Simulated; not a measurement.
**BrF₂HOTi: inputs that go wrong**

3 inputs were typed for BrF₂HOTi. Each is run as it stands; the log then has to tell whether the result can be used.

Program: an electronic-structure code, Gaussian basis. Level of theory: the settings change from run to run. These are calculated values, not measurements.

**1. The relaxed structure**

The structure was relaxed beforehand with PBE0-D4 in a triple-zeta def2 set.

6 atoms, charge 0, spin multiplicity 1.

Atoms are counted from 1 here; the program's logs count them from 0.

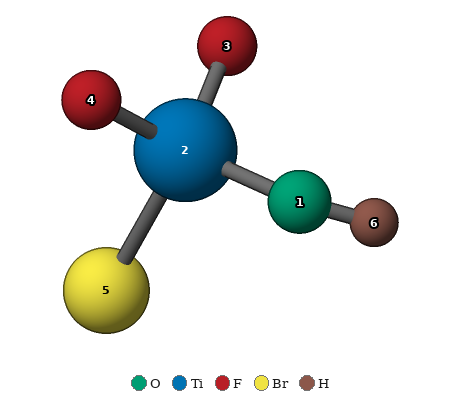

The structure; oxygen teal, titanium blue, fluorine red, bromine yellow, hydrogen brown; atoms are numbered from 1 in the order of the file.

Coordinates:

| atom | x (Å) | y (Å) | z (Å) |
| --- | --- | --- | --- |
| O1 | -0.2749 | -0.0332 | 1.3411 |
| Ti2 | 0.1975 | -0.1708 | -0.3454 |
| F3 | -1.1094 | -0.8788 | -1.2585 |
| F4 | 1.6227 | -1.1707 | -0.4537 |
| Br5 | 0.6312 | 1.9691 | -1.2111 |
| H6 | -1.0249 | 0.2203 | 1.8814 |

**2. Attempt 1**

Input file in.yaml:

```yaml
crystal:
  periodic: [true, true, true]
  atoms:
    - {symbol: O, position_ang: [-0.274853, -0.033230, 1.341133]}
    - {symbol: Ti, position_ang: [0.197462, -0.170824, -0.345387]}
    - {symbol: F, position_ang: [-1.109407, -0.878808, -1.258513]}
    - {symbol: F, position_ang: [1.622733, -1.170701, -0.453711]}
    - {symbol: Br, position_ang: [0.631199, 1.969144, -1.211131]}
    - {symbol: H, position_ang: [-1.024935, 0.220320, 1.881410]}
basis:
  gaussian: {orbitals: cc-pVTZ}
hamiltonian: {xc: {name: wPBEh}}
```

The run is started by

```
dft run in.yaml --threads 4 --pin off --events-out ev --progress --plain --max-ram 10444MiB
```

The program printed:

```text
Error: YAML parse error: error: line 2 column 3: crystal: missing field `lattice` (a structure is typed as `lattice` and `atoms`, a molecule's as `atoms` in Å alone, or read from a run's directory, `checkpoint`)
 --> <input>:2:3
  |
1 | crystal:
2 |   periodic: [true, true, true]
  |   ^ crystal: missing field `lattice` (a structure is typed as `lattice` and `atoms`, a molecule's as `atoms` in Å alone, or read from a run's directory, `checkpoint`)
3 |   atoms:
4 |     - {symbol: O, position_ang: [-0.274853, -0.033230, 1.341133]}
  |
```

Wall time 0.05 s (4 threads of Intel Xeon Platinum 8488C, shared host).

What is wrong: Refused before any calculation. The molecule is marked periodic without a cell. To mend it, set periodic to false, or give a lattice.

**3. Attempt 2**

Input file in.yaml:

```yaml
crystal:
  periodic: [false, false, false]
  atoms:
    - {symbol: O, position_ang: [-0.343567, -0.041538, 1.676416]}
    - {symbol: Ti, position_ang: [0.246828, -0.213530, -0.431734]}
    - {symbol: F, position_ang: [2.028417, -1.463377, -0.267139]}
    - {symbol: F, position_ang: [2.028417, -1.463377, -0.567139]}
    - {symbol: Br, position_ang: [0.788999, 2.461430, -1.513914]}
    - {symbol: H, position_ang: [-1.281168, 0.275400, 2.351762]}
basis:
  gaussian: {orbitals: 6-31G, final_grid: {core_spheres: 20, valence_spheres: 16, degree: 47}}
hamiltonian: {xc: {name: PBEsol}, dispersion: d4, pseudopotentials: {relativity: none}}
output: {forces: true}
```

The command is unchanged.

The program printed:

```text
Functional definition: PBEsol
  name "PBEsol"
  cite "Perdew et al., Phys. Rev. Lett. 100, 136406 (2008) doi:10.1103/PhysRevLett.100.136406"
  cite "Perdew, Burke & Ernzerhof, Phys. Rev. Lett. 77, 3865 (1996) doi:10.1103/PhysRevLett.77.3865"
  parent pbesol
  exchange = pbesol_x
  correlation = pbesol_c
1095 factors; their error is unknown
mean field evaluation 1: about -99454.2230 eV, gradient 1.7e2 eV
mean field evaluation 2: about -98070.9734 eV, gradient 5.7e2 eV
mean field evaluation 4: about -99375.5121 eV, gradient 2.0e2 eV
mean field evaluation 8: about -99567.6049 eV, gradient 8.9e0 eV
mean field evaluation 16: about -99569.5739 eV, gradient 1.2e-5 eV
mean field evaluation 32: about -99537.5974 eV, gradient 7.3e1 eV
mean field evaluation 64: about -99561.5601 eV, gradient 2.8e1 eV
mean field evaluation 96: about -99569.2447 eV, gradient 5.0e0 eV
mean field evaluation 128: about -99569.4704 eV, gradient 9.7e-1 eV
a density is far from that of the atoms, so the factors are made again for it
1048 factors; integrals over basis functions are off by at most 3.6e-4 eV
mean field -99569.57191828 eV, -3659.1142773168 hartree, gradient 1.2e-5 eV, S^2 0.000000; 0 other end points of the search recorded, 0 dependent functions left out
the calculation of the forces begins
reference -99569.57196629 eV, -3659.1142790814 hartree; 42, 42 occupied and 45, 45 virtual orbitals, 1048 factors
Total energy: -99569.61329659 eV, -3659.1157979417 hartree
Atom 0 at    -0.343567    -0.041538     1.676416 Å, force    -2.434760     0.680405    -1.047050 eV/Å
Atom 1 at     0.246828    -0.213530    -0.431734 Å, force     0.159841     1.800746     3.008036 eV/Å
Atom 2 at     2.028417    -1.463377    -0.267139 Å, force    -0.584141     0.674217  7249.064527 eV/Å
Atom 3 at     2.028417    -1.463377    -0.567139 Å, force    -0.528280     0.044579 -7248.862439 eV/Å
Atom 4 at     0.788999     2.461430    -1.513914 Å, force    -0.407005    -1.946875     0.754124 eV/Å
Atom 5 at    -1.281168     0.275400     2.351762 Å, force     3.794345    -1.253073    -2.917197 eV/Å
Dipole moment:     0.635432    -1.750054     0.263703 e Å
```

Run time: 8 s. Hardware: 4 threads of Intel Xeon Platinum 8488C, shared host; peak memory 0.25 GiB.

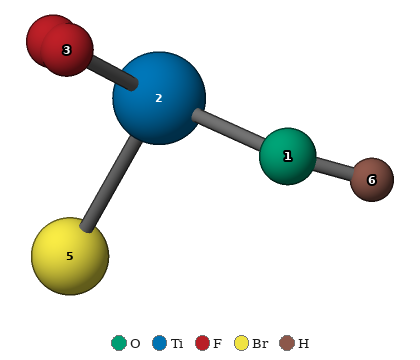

The geometry of this input.

What is wrong: It ended without an error, which proves nothing about the input. One atom was put on top of another. The shortest distance is 0.30 Å (F3–F4), against 0.96 Å in the relaxed molecule. Besides, all distances are scaled by about 1.25, so the whole geometry has to be restored. Its coordinates are also moved off the relaxed structure (shortest distance 0.30 Å, against 0.96 Å), and have to be restored too. Its energy is no property of the relaxed molecule. To mend it, restore the atom's position.

**4. Attempt 3**

Input file in.yaml:

```yaml
crystal:
  periodic: [false, false, false]
  atoms:
    - {symbol: O, position_ang: [-0.118630, 0.048142, 1.380345]}
    - {symbol: Ti, position_ang: [0.109807, -0.137148, -0.107482]}
    - {symbol: Xx, position_ang: [-1.103140, -0.918551, -1.424270]}
    - {symbol: F, position_ang: [1.686307, -1.169428, -0.422128]}
    - {symbol: Br, position_ang: [0.516437, 1.918948, -1.237034]}
    - {symbol: H, position_ang: [-0.978074, 0.238073, 1.798330]}
basis:
  gaussian: {orbitals: def2-TZVPD}
magnetization: {spin_polarized: true, initial_magnetization: 2}
hamiltonian: {xc: {name: BLYP}}
scf: {lower_state_search: light}
output: {forces: true}
```

The command is unchanged.

The program printed:

```text
Error: YAML parse error: error: line 6 column 16: `Xx` is not an element symbol (H … Og, case-exact)
 --> <input>:6:16
  |
4 |     - {symbol: O, position_ang: [-0.118630, 0.048142, 1.380345]}
5 |     - {symbol: Ti, position_ang: [0.109807, -0.137148, -0.107482]}
6 |     - {symbol: Xx, position_ang: [-1.103140, -0.918551, -1.424270]}
  |                ^ `Xx` is not an element symbol (H … Og, case-exact)
7 |     - {symbol: F, position_ang: [1.686307, -1.169428, -0.422128]}
8 |     - {symbol: Br, position_ang: [0.516437, 1.918948, -1.237034]}
  |
```

It took 0.05 s on 4 threads of Intel Xeon Platinum 8488C, shared host.

Diagnosis: The program refused the input. An element symbol is wrong. It also asks for charge 0 and multiplicity 3, another species or state than the molecule above. Its coordinates are also moved off the relaxed structure (shortest distance 0.97 Å, against 0.96 Å), and have to be restored too. Cure: correct the symbol, and set charge and spin to those of the species named.

**5. How the tries ended**

| attempt | level | ended | cause | time |
| --- | --- | --- | --- | --- |
| 1 | wPBEh/cc-pVTZ | refused | the molecule is marked periodic without a cell | 0.05 s |
| 2 | PBEsol/6-31G | converged | one atom was put on top of another | 8 s |
| 3 | BLYP/def2-TZVPD | refused | an element symbol is wrong | 0.05 s |

**Reading.** 2 refused, 1 converged. A refusal costs next to no computing time. The dangerous case is the input that converges on a wrong geometry, charge, spin, basis or grid: often only a look at the input shows it.
